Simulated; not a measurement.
Below: the site moment of EuAl4Si2Rh, space group P4/mmm.

Computed with an electronic-structure code: PBEsol with U = 6 eV on Eu f; plane-wave spin-polarised DFT, collinear, default PAW files, self-consistent single point. Run with cutoff 420 eV, 6×12×6 k-mesh, Fermi-Dirac occupations, smearing width 0.1 eV, initial order antiferro q=(1/2,1/2,0) +-, supercell matrix ([2, 0, 0], [1, 1, 0], [0, 0, 1]), start orbitals atoms, PAW set soft 2, starting moments on Eu, summing to 0 μB. The program's warnings: filled band counts differ across k points. Functional: PBEsol with U = 6 eV on Eu f. The state is antiferromagnetic and need not be the lowest. The cell is a database entry; whether it is the phase that this substance takes at low temperature was not checked, so the results belong to this structure alone. The 4f shell is half filled, so it carries no orbital moment to first order.

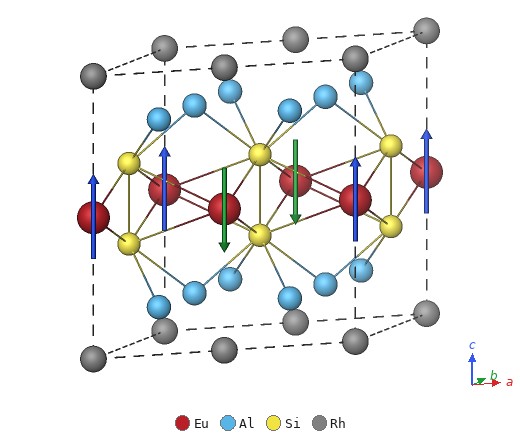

Site moment as arrows, the longest 6.88 μB. Up and down stand for the sign. Arrows give size and sign along the axis of quantisation, drawn up and down the page. The two directions have two colours. Some periodic images of atoms are drawn too.

Q: What are the main numbers here, and why do they look so?

By Hund's rule a half-filled 4f shell holds seven parallel spins, so Eu carries about 7 μB. Opposed moments of equal size cancel, so the cell has no net moment. Symmetry leaves 4 kinds of site among the 16 atoms, and equivalent atoms carry values of equal size. Of the site moment by atom, the largest in size is 6.88 μB, on Eu1.

Site moment by atom:

```csv
atom,site moment (μB)
Eu1,6.88
Eu2,-6.88
Al3,0.00
Al4,0.00
Al5,0.00
Al6,0.00
Al7,0.00
Al8,0.00
Al9,0.00
Al10,0.00
Si11,0.00
Si12,0.00
Si13,0.00
Si14,0.00
Rh15,-0.01
Rh16,0.01
```

Run time: 5.7 min on 4 threads of Arm Neoverse N1, shared host (SCF, PBEsol+U, spin-polarised, EuAl4Si2Rh, 16 atoms, k-mesh 6×12×6, cutoff 420 eV).

[Logs and program files are shortened in this print: banners, set-up blocks, solver, clock and traceback lines can be left out without a mark of their own.]

[Logs are printed without paths, hosts, clocks, repeated set-up lines and the standing remarks that a program may print on its own settings, such as how far it seeks lower states.]

[Hosts, paths, dates, database ids (printed as entryN), source tags and the programs' standing remarks are cut or masked in the printed files.]

[Where a cell is said to come from a database of computed structures, the database is the Materials Project.]
